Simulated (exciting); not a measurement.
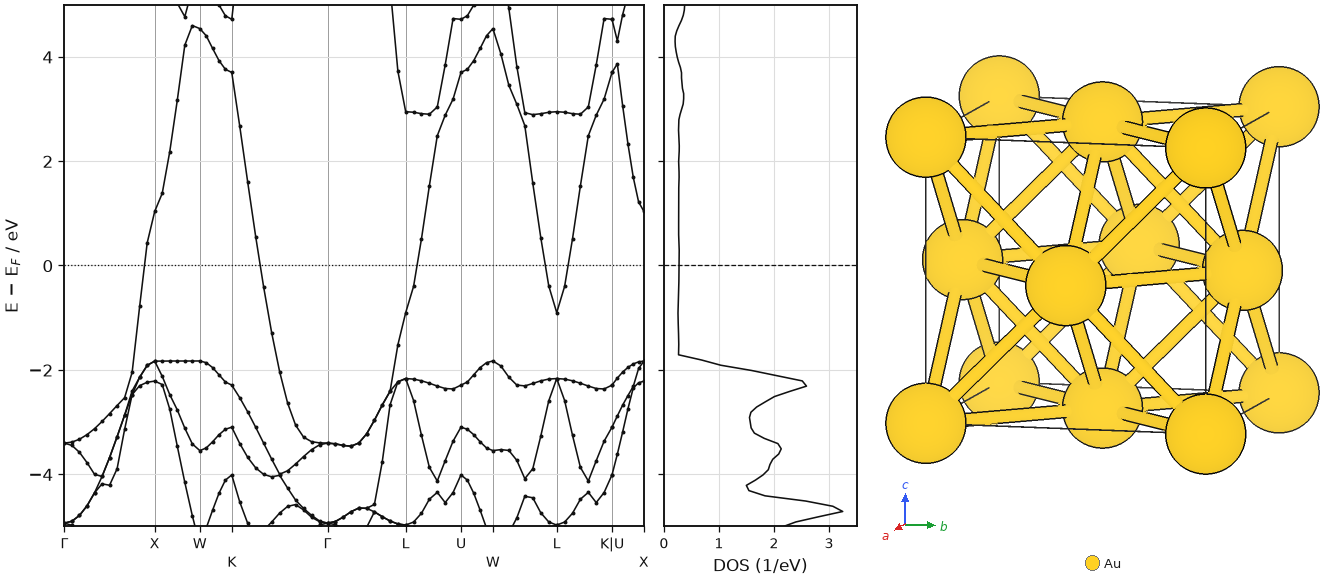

Band structure and density of states, beside the structure. Energies are counted from the Fermi level.

System: fcc Au, space group Fm-3m, 1 atom in the primitive cell.

```cif
data_structure
_symmetry_space_group_name_H-M 'P 1'
_symmetry_Int_Tables_number 1
_cell_length_a 2.8779
_cell_length_b 2.8779
_cell_length_c 2.8779
_cell_angle_alpha 60.000
_cell_angle_beta 60.000
_cell_angle_gamma 60.000
_cell_volume 16.85
loop_
_atom_site_label
_atom_site_type_symbol
_atom_site_fract_x
_atom_site_fract_y
_atom_site_fract_z
_atom_site_occupancy
Au1 Au 0.00000 0.00000 0.00000 1
```

Method: BLYP, all-electron LAPW+lo, shipped species files, valence relativity iora*, no spin polarisation, no spin-orbit coupling, 11×11×11 k mesh, Fermi-Dirac smearing of 0.05 eV (exciting sodium).

Does this material conduct, going by its bands?

A metal: 1 band crosses the Fermi level along this path.

On which lines of the path do bands cross the Fermi level?

Bands cross the Fermi level on Γ–X, K–Γ, L–U, W–L and L–K, and not on X–W, W–K, Γ–L, U–W and U–X.

Which levels at L lie nearest to the Fermi level?

At L the nearest levels lie 0.90 eV below and 2.95 eV above the Fermi level.

Spin-orbit coupling is left out, which matters for Au. Bands are joined in order of energy, so crossings between the computed points show as kinks or gaps.

Time and hardware: the BLYP band structure behind this needed 42 s on one thread of Arm Neoverse V2. The command was `OMP_NUM_THREADS=1 exciting_smp`. The host was shared with other jobs.
